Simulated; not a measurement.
# ZnO (P6_3mc): the host for defect calculations, part 3 of 3

Aim: the runs on the perfect crystal ZnO (P6_3mc) that a defect calculation needs first.

Plane-wave PAW DFT, r2SCAN; single point of the host's primitive cell on a dense mesh; PAW set soft_1 (the session's first sound run).

So far: The starting structure; Primitive cell on a dense mesh; Self-consistent run; Defect free supercell relaxed from its symmetric sites.

## 5. Defect free supercell relaxed from displaced atoms

This step: plane-wave PAW DFT, r2SCAN; relaxation of the defect-free supercell from random displacements, a test of the host's stability; PAW set soft_1.

pristine.rattled/input.yaml reads:

```yaml
crystal:
  lattice:
    - [9.7046864809, 0.0, 0.0]
    - [-4.8523432405, 8.4045050282, 0.0]
    - [0.0, 0.0, 10.4244170012]
  atoms:
    - { symbol: Zn, position: [0.2222222222, 0.1111111111, 0.250208758] }
    - { symbol: Zn, position: [0.1111111111, 0.2222222222, 0.000208758] }
    - { symbol: O, position: [0.2222222222, 0.1111111111, 0.439946242] }
    - { symbol: O, position: [0.1111111111, 0.2222222222, 0.189946242] }
    - { symbol: Zn, position: [0.2222222222, 0.1111111111, 0.750208758] }
    - { symbol: Zn, position: [0.1111111111, 0.2222222222, 0.500208758] }
    - { symbol: O, position: [0.2222222222, 0.1111111111, 0.939946242] }
    - { symbol: O, position: [0.1111111111, 0.2222222222, 0.689946242] }
    - { symbol: Zn, position: [0.2222222222, 0.4444444444, 0.250208758] }
    - { symbol: Zn, position: [0.1111111111, 0.5555555556, 0.000208758] }
    - { symbol: O, position: [0.2222222222, 0.4444444444, 0.439946242] }
    - { symbol: O, position: [0.1111111111, 0.5555555556, 0.189946242] }
    - { symbol: Zn, position: [0.2222222222, 0.4444444444, 0.750208758] }
    - { symbol: Zn, position: [0.1111111111, 0.5555555556, 0.500208758] }
    - { symbol: O, position: [0.2222222222, 0.4444444444, 0.939946242] }
    - { symbol: O, position: [0.1111111111, 0.5555555556, 0.689946242] }
    - { symbol: Zn, position: [0.2222222222, 0.7777777778, 0.250208758] }
    - { symbol: Zn, position: [0.1111111111, 0.8888888889, 0.000208758] }
    - { symbol: O, position: [0.2222222222, 0.7777777778, 0.439946242] }
    - { symbol: O, position: [0.1111111111, 0.8888888889, 0.189946242] }
    - { symbol: Zn, position: [0.2222222222, 0.7777777778, 0.750208758] }
    - { symbol: Zn, position: [0.1111111111, 0.8888888889, 0.500208758] }
    - { symbol: O, position: [0.2222222222, 0.7777777778, 0.939946242] }
    - { symbol: O, position: [0.1111111111, 0.8888888889, 0.689946242] }
    - { symbol: Zn, position: [0.5555555556, 0.1111111111, 0.250208758] }
    - { symbol: Zn, position: [0.4444444444, 0.2222222222, 0.000208758] }
    - { symbol: O, position: [0.5555555556, 0.1111111111, 0.439946242] }
    - { symbol: O, position: [0.4444444444, 0.2222222222, 0.189946242] }
    - { symbol: Zn, position: [0.5555555556, 0.1111111111, 0.750208758] }
    - { symbol: Zn, position: [0.4444444444, 0.2222222222, 0.500208758] }
    - { symbol: O, position: [0.5555555556, 0.1111111111, 0.939946242] }
    - { symbol: O, position: [0.4444444444, 0.2222222222, 0.689946242] }
    - { symbol: Zn, position: [0.5555555556, 0.4444444444, 0.250208758] }
    - { symbol: Zn, position: [0.4444444444, 0.5555555556, 0.000208758] }
    - { symbol: O, position: [0.5555555556, 0.4444444444, 0.439946242] }
    - { symbol: O, position: [0.4444444444, 0.5555555556, 0.189946242] }
    - { symbol: Zn, position: [0.5555555556, 0.4444444444, 0.750208758] }
    - { symbol: Zn, position: [0.4444444444, 0.5555555556, 0.500208758] }
    - { symbol: O, position: [0.5555555556, 0.4444444444, 0.939946242] }
    - { symbol: O, position: [0.4444444444, 0.5555555556, 0.689946242] }
    - { symbol: Zn, position: [0.5555555556, 0.7777777778, 0.250208758] }
    - { symbol: Zn, position: [0.4444444444, 0.8888888889, 0.000208758] }
    - { symbol: O, position: [0.5555555556, 0.7777777778, 0.439946242] }
    - { symbol: O, position: [0.4444444444, 0.8888888889, 0.189946242] }
    - { symbol: Zn, position: [0.5555555556, 0.7777777778, 0.750208758] }
    - { symbol: Zn, position: [0.4444444444, 0.8888888889, 0.500208758] }
    - { symbol: O, position: [0.5555555556, 0.7777777778, 0.939946242] }
    - { symbol: O, position: [0.4444444444, 0.8888888889, 0.689946242] }
    - { symbol: Zn, position: [0.8888888889, 0.1111111111, 0.250208758] }
    - { symbol: Zn, position: [0.7777777778, 0.2222222222, 0.000208758] }
    - { symbol: O, position: [0.8888888889, 0.1111111111, 0.439946242] }
    - { symbol: O, position: [0.7777777778, 0.2222222222, 0.189946242] }
    - { symbol: Zn, position: [0.8888888889, 0.1111111111, 0.750208758] }
    - { symbol: Zn, position: [0.7777777778, 0.2222222222, 0.500208758] }
    - { symbol: O, position: [0.8888888889, 0.1111111111, 0.939946242] }
    - { symbol: O, position: [0.7777777778, 0.2222222222, 0.689946242] }
    - { symbol: Zn, position: [0.8888888889, 0.4444444444, 0.250208758] }
    - { symbol: Zn, position: [0.7777777778, 0.5555555556, 0.000208758] }
    - { symbol: O, position: [0.8888888889, 0.4444444444, 0.439946242] }
    - { symbol: O, position: [0.7777777778, 0.5555555556, 0.189946242] }
    - { symbol: Zn, position: [0.8888888889, 0.4444444444, 0.750208758] }
    - { symbol: Zn, position: [0.7777777778, 0.5555555556, 0.500208758] }
    - { symbol: O, position: [0.8888888889, 0.4444444444, 0.939946242] }
    - { symbol: O, position: [0.7777777778, 0.5555555556, 0.689946242] }
    - { symbol: Zn, position: [0.8888888889, 0.7777777778, 0.250208758] }
    - { symbol: Zn, position: [0.7777777778, 0.8888888889, 0.000208758] }
    - { symbol: O, position: [0.8888888889, 0.7777777778, 0.439946242] }
    - { symbol: O, position: [0.7777777778, 0.8888888889, 0.189946242] }
    - { symbol: Zn, position: [0.8888888889, 0.7777777778, 0.750208758] }
    - { symbol: Zn, position: [0.7777777778, 0.8888888889, 0.500208758] }
    - { symbol: O, position: [0.8888888889, 0.7777777778, 0.939946242] }
    - { symbol: O, position: [0.7777777778, 0.8888888889, 0.689946242] }
basis:
  ecutwfc: 500
  xc_grid: 2
hamiltonian:
  xc: r2scan
  pseudopotentials: { kind: paw, paw: { folder: soft_1 } }
kpoints:
  mp_grid: { grid: [1, 1, 1], shift: [0.25, 0.25, 0.25] }
scf:
  occupations: { method: fermi_dirac, width: 0.01 }
  max_iter: 80
output:
  forces: true
relax:
  f_tol: 0.01
  max_steps: 120
  random_displacement: { amplitude: 0.08, seed: 7969 }
checkpoint:
  write: "../pristine.rattled.run"
  compress: false
  write_wavefunctions: false
  write_every: 100000
```

Started as:

```bash
$ dft run input.yaml --threads 8 --pin off --max-ram 15073MiB --backend cpu --events-out ev --progress --plain --runs-dir out
```

Numbers of over 12 decimals in the logs are rounded to 6 here.

The program printed:

```text
[...]
Crystal: 72 atoms, lattice volume = 850.248 Å³
Basis set: ecut = 500 eV, 21561 PW (Γ), exchange–correlation on 144×144×160 points (8 copies of the dense FFT grid, shifted against one another)
Bands: 396, of which v1, the nominal top of the filled ones, is band 324 counted from 1 (323 counted from 0)
Symmetry: 1 space group operations
k-points: 1
[...]
SCF iter   1: F=—  HF=-140232.951321 eV  |F-HF|=—  |Δ(HF+E_count)|=         —  Δρ=1.24e-1  dr2=6.83e1  dr2_τ=1.60e0  ethr=3.10e-3  ⟨swp⟩=6.0  Hψ=1695  notcnv=0  defer=4
[...]
SCF iter  11: F=-140215.382858 eV  HF=-140215.382858 eV  |F-HF|=6.36e-7  |Δ(HF+E_count)|=   6.97e-7  Δρ=1.26e-5  dr2=8.28e-7  dr2_τ=1.07e-7  ethr=3.86e-10  ⟨swp⟩=4.0  Hψ=1315  notcnv=0
SCF 1 converged in 11 iterations: F = -140215.382858 eV  dr2 = 8.28e-7
[...]
relax step   1: F+E_penalty+E_count = -140215.38285750 eV  Δ(F+E_penalty+E_count) = +0.000e0 eV  max|allowed force component| = 1.995e0 eV/Å  Δτ_max = 0.0000 Å  (11 SCF iters, dr2 threshold 2.50e-6 eV, accepted)
[...]
relax step   2: F+E_penalty+E_count = -140216.92150338 eV  Δ(F+E_penalty+E_count) = -1.539e0 eV  max|allowed force component| = 1.203e0 eV/Å  Δτ_max = 0.0516 Å  (7 SCF iters, dr2 threshold 1.00e-4 eV, accepted)
relax step   3: F+E_penalty+E_count = -140218.12620314 eV  Δ(F+E_penalty+E_count) = -1.205e0 eV  max|allowed force component| = 2.410e-2 eV/Å  Δτ_max = 0.0787 Å  (7 SCF iters, dr2 threshold 9.05e-5 eV, accepted)
relax step   4: F+E_penalty+E_count = -140218.12620775 eV  Δ(F+E_penalty+E_count) = -4.617e-6 eV  max|allowed force component| = 2.443e-2 eV/Å  Δτ_max = 0.0000 Å  (6 SCF iters, accepted)
relax step   5: F+E_penalty+E_count = -140218.12228003 eV  Δ(F+E_penalty+E_count) = +3.928e-3 eV  max|allowed force component| = 2.924e-2 eV/Å  Δτ_max = 0.0156 Å  (7 SCF iters, rejected (line search))
SCF iter   1: F=—  HF=-140218.107145 eV  |F-HF|=—  |Δ(HF+E_count)|=         —  Δρ=2.24e-3  dr2=1.89e-2  dr2_τ=9.61e-2  ethr=2.95e-5  ⟨swp⟩=4.0  Hψ=777  notcnv=0  defer=45
[...]
SCF iter   7: F=-140218.126886 eV  HF=-140218.126886 eV  |F-HF|=2.58e-8  |Δ(HF+E_count)|=   5.81e-8  Δρ=2.79e-6  dr2=4.90e-8  dr2_τ=5.71e-9  ethr=1.54e-11  ⟨swp⟩=4.0  Hψ=1314  notcnv=0
SCF 6 converged in 7 iterations: F = -140218.126886 eV  dr2 = 4.90e-8
relax step   6: F+E_penalty+E_count = -140218.12688564 eV  Δ(F+E_penalty+E_count) = -6.779e-4 eV  max|allowed force component| = 5.777e-3 eV/Å  Δτ_max = 0.0047 Å  (7 SCF iters, accepted)
[...]
SCF iter   2: F=-140218.126886 eV  HF=-140218.126886 eV  |F-HF|=1.51e-9  |Δ(HF+E_count)|=   5.24e-9  Δρ=8.38e-7  dr2=6.25e-9  dr2_τ=8.18e-10  ethr=7.54e-12  ⟨swp⟩=3.0  Hψ=1041  notcnv=0
SCF 7 converged in 2 iterations: F = -140218.126886 eV  dr2 = 6.25e-9
SCF converged after 2 iterations
Free energy (F): -140218.126886 eV
[...]
Internal energy: -140218.126886 eV  (E = F + TS)
E sigma→0 (E₀):  -140218.126886 eV
Fermi energy:    8.111556 eV
[...]
--- Forces (eV/Å), atoms counted from 1 ---
  atom   1  Zn     0.00069983     0.00160724     0.00195153
  atom   2  Zn    -0.00081809    -0.00372723     0.00254687
  atom   3  O     -0.00255688     0.00105852    -0.00044870
  atom   4  O      0.00280184     0.00107773    -0.00046735
  atom   5  Zn    -0.00138564     0.00105104     0.00412316
  atom   6  Zn     0.00167315    -0.00229310    -0.00118340
  atom   7  O     -0.00058151     0.00080286    -0.00178808
  atom   8  O      0.00075827    -0.00189167     0.00040445
  atom   9  Zn    -0.00442029     0.00112670     0.00111117
  atom  10  Zn     0.00202499    -0.00317306    -0.00228266
  atom  11  O      0.00078188    -0.00059109    -0.00183302
  atom  12  O      0.00286884    -0.00297235     0.00425401
  atom  13  Zn    -0.00207503     0.00030236     0.00145463
  atom  14  Zn    -0.00193376    -0.00090560     0.00290006
  atom  15  O     -0.00245990     0.00026631     0.00119058
  atom  16  O      0.00065141    -0.00189556    -0.00323742
  atom  17  Zn    -0.00036301     0.00108473     0.00245218
  atom  18  Zn    -0.00188599    -0.00326273     0.00080687
  atom  19  O     -0.00237470     0.00108430    -0.00278566
  atom  20  O      0.00007906    -0.00213266     0.00122018
  atom  21  Zn    -0.00344315    -0.00013578     0.00123637
  atom  22  Zn    -0.00056752    -0.00323020    -0.00014963
  atom  23  O     -0.00015768     0.00156221     0.00089849
  atom  24  O      0.00314373    -0.00029877    -0.00168406
  atom  25  Zn     0.00334080    -0.00346256     0.00611183
  atom  26  Zn     0.00291735    -0.00165966     0.00395682
  atom  27  O     -0.00202540    -0.00081738    -0.00254881
  atom  28  O     -0.00424296     0.00000749    -0.00341436
  atom  29  Zn     0.00001364    -0.00295216    -0.00019798
  atom  30  Zn     0.00077256    -0.00361147     0.00167714
  atom  31  O      0.00187496     0.00020719     0.00372898
  atom  32  O     -0.00009578     0.00224740    -0.00103163
  atom  33  Zn     0.00265184     0.00003309     0.00393068
  atom  34  Zn     0.00209721    -0.00212341     0.00222297
  atom  35  O      0.00178524     0.00379205    -0.00096476
  atom  36  O     -0.00173408     0.00190083     0.00081275
  atom  37  Zn     0.00099654    -0.00182469    -0.00152423
  atom  38  Zn    -0.00145605     0.00037669     0.00242422
  atom  39  O      0.00433801     0.00329921     0.00218636
  atom  40  O      0.00020561     0.00161308    -0.00258111
[...]
atom  61  Zn    -0.00147089     0.00078831     0.00066866
  atom  62  Zn     0.00106172    -0.00370008    -0.00282438
  atom  63  O     -0.00192284     0.00228064     0.00336807
  atom  64  O      0.00054059    -0.00116107     0.00289940
  atom  65  Zn    -0.00287817    -0.00107086    -0.00060742
  atom  66  Zn     0.00002070    -0.00191274     0.00312095
  atom  67  O      0.00076997     0.00390156     0.00190633
  atom  68  O      0.00197739     0.00022047     0.00097754
  atom  69  Zn    -0.00406650     0.00173264    -0.00273934
  atom  70  Zn     0.00074124    -0.00163898    -0.00178940
  atom  71  O      0.00052339    -0.00175671     0.00378984
  atom  72  O     -0.00036400    -0.00156801     0.00141070
  max |Σ_I F_I| component: 3.89e-2 eV/Å
--- Relaxed structure (6 steps of the walk, 5 accepted, 0 SCFs on fresh bases) ---
  F+E_penalty+E_count = -140218.12688564 eV   max|allowed force component| = 5.777e-3 eV/Å
  atoms:
    - { symbol: Zn, position: [0.223611, 0.112031, 0.249789] }
    - { symbol: Zn, position: [0.112123, 0.223711, -0.000267] }
    - { symbol: O, position: [0.223245, 0.112428, 0.439699] }
    - { symbol: O, position: [0.112479, 0.223239, 0.189652] }
    - { symbol: Zn, position: [0.223635, 0.112012, 0.749708] }
    - { symbol: Zn, position: [0.112062, 0.223649, 0.499806] }
    - { symbol: O, position: [0.223199, 0.112435, 0.939640] }
    - { symbol: O, position: [0.112483, 0.223252, 0.689689] }
    - { symbol: Zn, position: [0.223708, 0.445395, 0.249765] }
    - { symbol: Zn, position: [0.111995, 0.556956, -0.000193] }
    - { symbol: O, position: [0.223284, 0.445788, 0.439679] }
    - { symbol: O, position: [0.112402, 0.556512, 0.189668] }
    - { symbol: Zn, position: [0.223690, 0.445403, 0.749780] }
    - { symbol: Zn, position: [0.112094, 0.556919, 0.499797] }
    - { symbol: O, position: [0.223265, 0.445836, 0.939670] }
    - { symbol: O, position: [0.112495, 0.556570, 0.689711] }
    - { symbol: Zn, position: [0.223594, 0.778650, 0.249772] }
    - { symbol: Zn, position: [0.112121, 0.890329, -0.000242] }
    - { symbol: O, position: [0.223194, 0.779053, 0.439690] }
    - { symbol: O, position: [0.112505, 0.889911, 0.189653] }
    - { symbol: Zn, position: [0.223734, 0.778726, 0.749772] }
    - { symbol: Zn, position: [0.112064, 0.890292, 0.499810] }
    - { symbol: O, position: [0.223224, 0.779076, 0.939669] }
    - { symbol: O, position: [0.112446, 0.889842, 0.689706] }
    - { symbol: Zn, position: [0.556915, 0.112062, 0.249678] }
    - { symbol: Zn, position: [0.445330, 0.223591, -0.000280] }
    - { symbol: O, position: [0.556542, 0.112424, 0.439629] }
    - { symbol: O, position: [0.445781, 0.223215, 0.189660] }
    - { symbol: Zn, position: [0.556990, 0.112047, 0.749807] }
    - { symbol: Zn, position: [0.445420, 0.223645, 0.499779] }
    - { symbol: O, position: [0.556509, 0.112377, 0.939682] }
    - { symbol: O, position: [0.445805, 0.223194, 0.689689] }
    - { symbol: Zn, position: [0.556947, 0.445377, 0.249718] }
    - { symbol: Zn, position: [0.445410, 0.557032, -0.000253] }
    - { symbol: O, position: [0.556563, 0.445728, 0.439644] }
    - { symbol: O, position: [0.445842, 0.556591, 0.189655] }
    - { symbol: Zn, position: [0.556974, 0.445372, 0.749838] }
    - { symbol: Zn, position: [0.445452, 0.556924, 0.499778] }
    - { symbol: O, position: [0.556515, 0.445748, 0.939701] }
    - { symbol: O, position: [0.445826, 0.556535, 0.689694] }
    - { symbol: Zn, position: [0.557044, 0.778760, 0.249851] }
    - { symbol: Zn, position: [0.445347, 0.890177, -0.000167] }
    - { symbol: O, position: [0.556591, 0.779109, 0.439736] }
    - { symbol: O, position: [0.445782, 0.889822, 0.189707] }
    - { symbol: Zn, position: [0.557031, 0.778747, 0.749692] }
    - { symbol: Zn, position: [0.445347, 0.890271, 0.499683] }
    - { symbol: O, position: [0.556601, 0.779130, 0.939624] }
    - { symbol: O, position: [0.445825, 0.889890, 0.689628] }
    - { symbol: Zn, position: [0.890363, 0.112013, 0.249725] }
    - { symbol: Zn, position: [0.778730, 0.223584, -0.000226] }
    - { symbol: O, position: [0.889929, 0.112397, 0.439658] }
    - { symbol: O, position: [0.779094, 0.223132, 0.189667] }
    - { symbol: Zn, position: [0.890330, 0.111971, 0.749820] }
    - { symbol: Zn, position: [0.778612, 0.223448, 0.499778] }
    - { symbol: O, position: [0.889904, 0.112396, 0.939715] }
    - { symbol: O, position: [0.779126, 0.223102, 0.689665] }
    - { symbol: Zn, position: [0.890265, 0.445225, 0.249922] }
    - { symbol: Zn, position: [0.778718, 0.556827, -0.000135] }
    - { symbol: O, position: [0.889897, 0.445672, 0.439764] }
    - { symbol: O, position: [0.779157, 0.556449, 0.189701] }
    - { symbol: Zn, position: [0.890314, 0.445278, 0.749721] }
    - { symbol: Zn, position: [0.778729, 0.556927, 0.499818] }
    - { symbol: O, position: [0.889877, 0.445681, 0.939604] }
    - { symbol: O, position: [0.779111, 0.556472, 0.689670] }
    - { symbol: Zn, position: [0.890354, 0.778659, 0.249770] }
    - { symbol: Zn, position: [0.778750, 0.890241, -0.000253] }
    - { symbol: O, position: [0.889888, 0.779022, 0.439651] }
    - { symbol: O, position: [0.779143, 0.889828, 0.189658] }
    - { symbol: Zn, position: [0.890342, 0.778573, 0.749871] }
    - { symbol: Zn, position: [0.778788, 0.890274, 0.499824] }
    - { symbol: O, position: [0.889906, 0.779021, 0.939710] }
    - { symbol: O, position: [0.779229, 0.889839, 0.689695] }
```

The job ended after 2.2 min (8 threads of Arm Neoverse V1, shared host; peak memory 2.6 GiB).

Relaxation path:

```tsv
step	energy less that of the first step (eV)	largest force component (eV/Å)
1	0.0000	1.9954
2	-1.5386	1.2032
3	-2.7433	0.0241
4	-2.7434	0.0244
5	-2.7394	0.0292
6	-2.7440	0.0058
```

Relaxation step 5 was tried and not accepted.

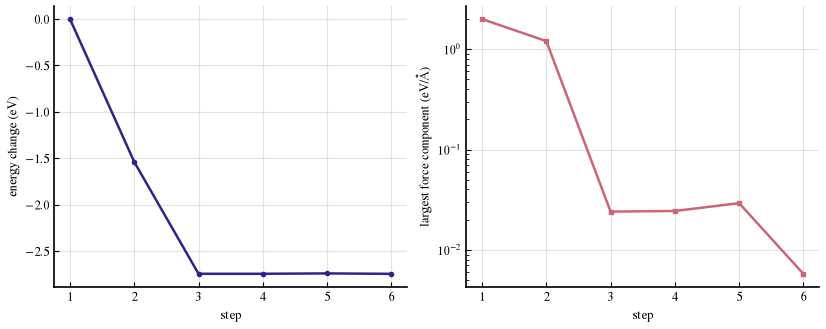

Energy and largest force along the relaxation.

The relaxation ends 38 meV an atom lower than the displaced start, with a largest force component of 0.0058 eV/Å.

## 6. Outcome

```yaml
supercell_relaxed_in_its_symmetry_less_the_displaced_and_relaxed_one: 0.000 eV
energy_an_atom_at_one_point_at_less_that_on_the_dense_mesh: -0.008 eV
```

**Reading.** Step 5: The energy fell by 2.744 eV from the randomly displaced start; against the sites as typed, Zn69 ends farthest off, by 0.01 Å, once the mean shift is taken out. The displaced cell ends within 0.01 eV of the symmetric one relaxed in its symmetry, so no lower structure shows in this supercell. All at zero temperature.

[Logs are printed without paths, hosts, clocks, repeated set-up lines and the standing remarks that a program may print on its own settings, such as how far it seeks lower states.]

[Hosts, paths, dates, database ids (printed as entryN), source tags and the programs' standing remarks are cut or masked in the printed files.]

[Runs of the host that timed out are not shown.]

[For some hosts the program warned that the k-mesh of the response run may be too coarse for force constants and the static dielectric constant; such warnings are not always shown.]

[The program warned that the k-mesh of a response run behind this text may be too coarse: force constants, and the static dielectric constant and all else formed from them, are not shown converged.]
